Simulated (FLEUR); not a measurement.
## Ti₃Ag: 5 runs along one coordinate

System: Ti₃Ag (4 atoms in the cell).
Method: Kohn-Sham DFT of a periodic cell, LDA, all-electron, no spin polarisation (FLEUR MaX-R8.1 (later development tree)).

The 5 runs differ only in the geometry, by an even scaling of the cell at fixed fractional positions. The structure derives from an entry of the Crystallography Open Database.

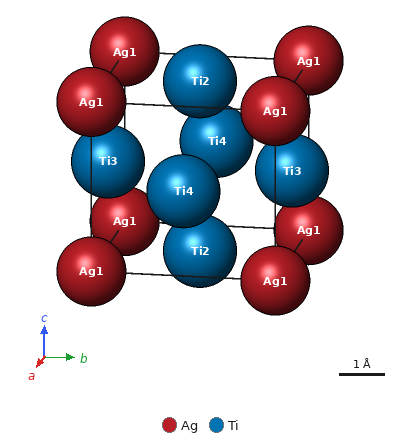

Figure 1. The structure of run 3 (spheres-only view of the cell of the calculation, seen slightly off an axis; atoms are numbered from 1 in the order of the input). An atom can appear more than once, as a periodic image.

### Input of run 3
```
<?xml version="1.0" encoding="UTF-8" standalone="no"?>
<fleurInput fleurInputVersion="0.39">
   <comment>
      Ti3Ag                                                                                               
   </comment>
   <calculationSetup>
      <cutoffs Kmax="4.38" Gmax="13.6" GmaxXC="13.6" numbands="0"/>
      <scfLoop itmax="60" minDistance="0.00001" maxIterBroyd="15" imix="Anderson" alpha="0.05" precondParam="0.0" spinf="2.0" sdNocoIR="T"/>
      <coreElectrons ctail="T" frcor="F" kcrel="0" coretail_lmax="0"/>
      <xcFunctional name="vwn" relativisticCorrections="F"/>
      <magnetism jspins="1"/>
      <soc l_soc="F" theta="0.0" phi="0.0" spav="F"/>
      <expertModes spex="0" secvar="F"/>
      <geometryOptimization l_f="F" forcealpha="1.0" forcemix="BFGS" epsdisp="0.00001" epsforce="0.00001"/>
      <ldaU l_linMix="F" mixParam="0.05" spinf="1.0"/>
   </calculationSetup>
   <cell>
      <bzIntegration valenceElectrons="55.0" mode="hist" fermiSmearingEnergy="0.00183747">
         <kPointListSelection listName="default-1"/>
         <!-- k-points included here -->
         <xi:include xmlns:xi="http://www.w3.org/2001/XInclude" href="kpts.xml"> </xi:include>
      </bzIntegration>
      <!-- symmetry operations included here -->
      <xi:include xmlns:xi="http://www.w3.org/2001/XInclude" href="sym.xml"> </xi:include>
      <bulkLattice scale="1.0000000000">
         <bravaisMatrix>
            <row-1>    7.9122832837001997     0.0000000000000000     0.0000000000000000</row-1>
            <row-2>    0.0000000000000000     7.9122832837001997     0.0000000000000000</row-2>
            <row-3>    0.0000000000000000     0.0000000000000000     7.4644181921700001</row-3>
         </bravaisMatrix>
      </bulkLattice>
   </cell>
   <atomSpecies>
      <species name="Silver (Ag)" element="Ag" atomicNumber="47">
         <mtSphere radius="2.64" gridPoints="879" logIncrement="0.015"/>
         <atomicCutoffs lmax="10" lnonsphr="10"/>
         <electronConfig flipSpins="F">
            <coreConfig>(1s1/2) (2s1/2) (2p1/2) (2p3/2) (3s1/2) (3p1/2) (3p3/2) (3d3/2) (3d5/2)</coreConfig>
            <valenceConfig>(4s1/2) (4p1/2) (4p3/2) (5s1/2) (4d3/2) (4d5/2)</valenceConfig>
            <stateOccupation state="(5s1/2)" spinUp="0.500000" spinDown="0.500000"/>
         </electronConfig>
         <energyParameters s="5" p="5" d="4" f="4"/>
         <lo type="SCLO" l="0" n="4" eDeriv="0"/>
         <lo type="SCLO" l="1" n="4" eDeriv="0"/>
         <lo type="SCLO" l="1" n="4" eDeriv="1"/>
         <lo type="SCLO" l="2" n="4" eDeriv="2"/>
         <lo type="SCLO" l="3" n="4" eDeriv="2"/>
      </species>
      <species name="Titanium (Ti)" element="Ti" atomicNumber="22">
         <mtSphere radius="2.24" gridPoints="763" logIncrement="0.016"/>
         <atomicCutoffs lmax="9" lnonsphr="9"/>
         <electronConfig flipSpins="F">
            <coreConfig>(1s1/2) (2s1/2) (2p1/2) (2p3/2)</coreConfig>
            <valenceConfig>(3s1/2) (3p1/2) (3p3/2) (4s1/2) (3d3/2) (3d5/2)</valenceConfig>
            <stateOccupation state="(3d3/2)" spinUp="0.400000" spinDown="0.400000"/>
            <stateOccupation state="(3d5/2)" spinUp="0.600000" spinDown="0.600000"/>
         </electronConfig>
         <energyParameters s="4" p="4" d="3" f="4"/>
         <lo type="SCLO" l="0" n="3" eDeriv="0"/>
         <lo type="SCLO" l="1" n="3" eDeriv="0"/>
         <lo type="SCLO" l="1" n="3" eDeriv="1"/>
         <lo type="SCLO" l="2" n="3" eDeriv="2"/>
         <lo type="SCLO" l="3" n="4" eDeriv="2"/>
      </species>
   </atomSpecies>
   <atomGroups>
      <atomGroup species="Silver (Ag)">
         <relPos label="                   1">.0000000000 .0000000000 .0000000000</relPos>
         <force calculate="T" relaxXYZ="TTT"/>
      </atomGroup>
      <atomGroup species="Titanium (Ti)">
         <relPos label="                   2">1.000/2.000 1.000/2.000 .0000000000</relPos>
         <force calculate="T" relaxXYZ="TTT"/>
      </atomGroup>
      <atomGroup species="Titanium (Ti)">
         <relPos label="                   3">1.000/2.000 .0000000000 1.000/2.000</relPos>
         <relPos label="                   4">.0000000000 1.000/2.000 1.000/2.000</relPos>
         <force calculate="T" relaxXYZ="TTT"/>
      </atomGroup>
   </atomGroups>
   <output dos="F" band="F" slice="F">
      <checks vchk="F" cdinf="F"/>
      <bandDOS minEnergy="-.5*Htr" maxEnergy="0.5*Htr" sigma="0.015" storeEVData="T"/>
      <vacuumDOS vacdos="F" integ="F" star="F" nstars="0" locx1="0.0" locy1="0.0" locx2="0.0" locy2="0.0" nstm="0" tworkf="0.0"/>
      <unfoldingBand unfoldBand="F" supercellX="1" supercellY="1" supercellZ="1"/>
      <plotting iplot="0" polar="F">
         <plot TwoD="T" vec1="  1.0  0.0  0.0" vec2="  0.0  1.0  0.0" vec3="  0.0  0.0  1.0" zero="  0.0  0.0  0.0" file="plot"/>
      </plotting>
      <chargeDensitySlicing numkpt="0" minEigenval="0.0" maxEigenval="0.0" nnne="0" pallst="F"/>
      <specialOutput eonly="F"/>
      <moessbauerParams electricFieldGradient="T" isomerShift="T" coreHyperfine="T" valenceHyperfine="T"/>
      <magneticCircularDichroism mcd="F" energyLo="-10.0" energyUp="0.0"/>
   </output>
  <!-- We include the file relax.xml here to enable relaxations (see documentation) -->
  <xi:include xmlns:xi="http://www.w3.org/2001/XInclude" href="relax.xml"> <xi:fallback/> </xi:include>
</fleurInput>
```

Command:
```bash
inpgen -f crystal.txt -profile fastHighL; fleur_MPI
```

Run 4 has the same physical settings and fractional positions; its lattice vectors (Å) are:
```
   4.242098    0.000000    0.000000
   0.000000    4.242098    0.000000
   0.000000    0.000000    4.001980
```

### Results, with one run withheld

```tsv
run	volume per atom (Å³)	free energy per atom, from the lowest run given (meV)
1	16.273	0.00
2	16.619	10.27
3	17.312	45.34
4	18.004	?
5	18.351	126.97
```

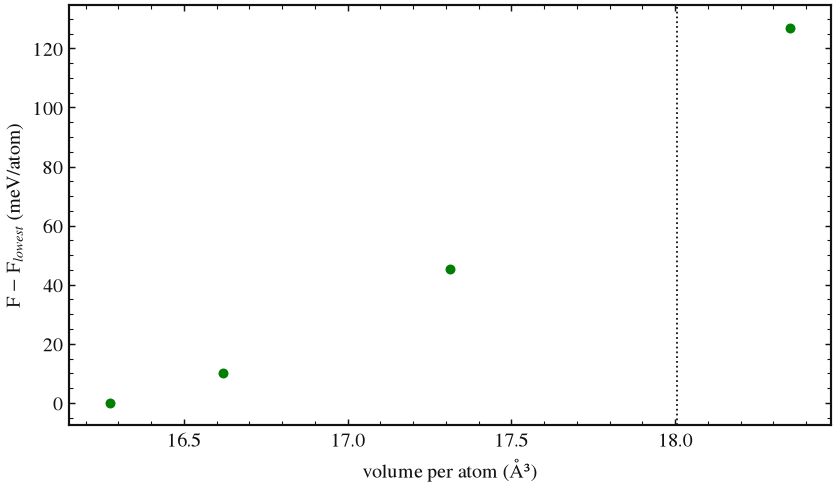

Figure 2. Free energy per atom of the runs given; the dotted line marks run 4.

Estimate the energy of run 4 from the others.

A quadratic polynomial in V^(−2/3) (the Birch–Murnaghan form), fitted to the 4 runs given, misses them by at most 0.02 meV per atom. With x = V^(−2/3) − 0.15061 Å⁻², it reads F = 33.23 − 9542.7 x + 5.9498e+05 x² (meV per atom). At run 4 it gives 96.36 meV per atom, and the run itself gives 96.46. The fit has no minimum inside this range.

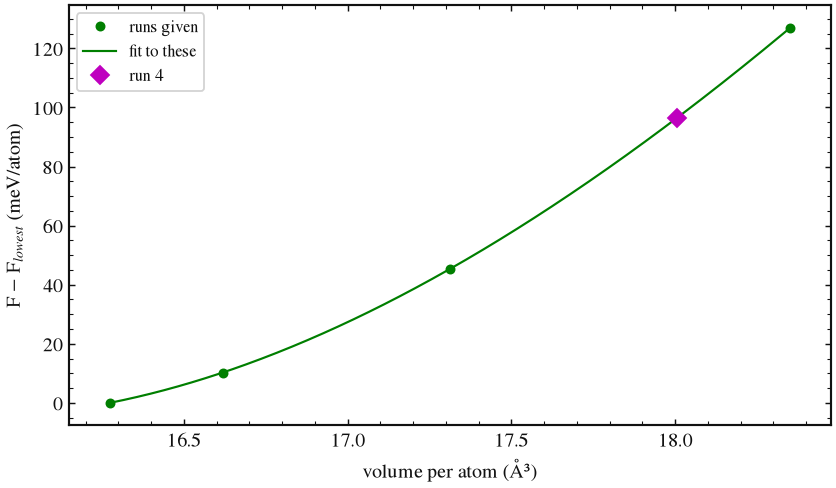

Figure 3. The fit and the withheld run.

### Output (run 4)
```
Welcome to FLEUR        (www.flapw.de)
      MaX-Release 8.1          (www.max-centre.eu)

 ========== k-point set info ==========
 Selected k-point list: default-1
 k-point list type: mesh
 7 x 7 x 7
 Number of k points: 40

 ------------Calculation Setup---------------------------
 Number of MPI-tasks      :            1
 Number of PE/node        :            1
 Number of OMP-threads    :            1
 Most efficient MPI parallelization for:
           1           2           4           5           8          10          20          40
 Additional eigenvalue parallelization possible
 Number of basis functions:          855
 Approximate size of matrices (H+S) per k-point:         0.011 GB
 --------------------------------------------------------

 Iteration:     1   Distance:      19.08193562 me/bohr^3

 Iteration:     2   Distance:      12.89733383 me/bohr^3

 Iteration:     3   Distance:       6.37101088 me/bohr^3

 Iteration:     4   Distance:       4.95128669 me/bohr^3

 Iteration:     5   Distance:       3.27011304 me/bohr^3

 Iteration:     6   Distance:       2.66122486 me/bohr^3

 Iteration:     7   Distance:       1.57768920 me/bohr^3

 Iteration:     8   Distance:       0.50441531 me/bohr^3

 Iteration:     9   Distance:       0.48760268 me/bohr^3

 Iteration:    10   Distance:       0.24623452 me/bohr^3

 Iteration:    11   Distance:       0.04521668 me/bohr^3

 Iteration:    12   Distance:       0.02734286 me/bohr^3

 Iteration:    13   Distance:       0.00754233 me/bohr^3

 Iteration:    14   Distance:       0.00512626 me/bohr^3

 Iteration:    15   Distance:       0.00186005 me/bohr^3

 Iteration:    16   Distance:       0.00140632 me/bohr^3

 Iteration:    17   Distance:       0.00090686 me/bohr^3

 Iteration:    18   Distance:       0.00072425 me/bohr^3

 Iteration:    19   Distance:       0.00022082 me/bohr^3

 Iteration:    20   Distance:       0.00007371 me/bohr^3

 Iteration:    21   Distance:       0.00001860 me/bohr^3

 Iteration:    22   Distance:       0.00001595 me/bohr^3

 Iteration:    23   Distance:       0.00000411 me/bohr^3

 ********************************************************************
 Run finished successfully
 Stop message:
   all done
 ********************************************************************
```

Time and hardware: 5 timed runs behind this (LDA equation of state; inputs of 4 atoms) took 4.2 to 5.3 min of wall time each (median 4.9 min), on one thread of Arm Neoverse V1. The hosts were shared, so the times are rough.
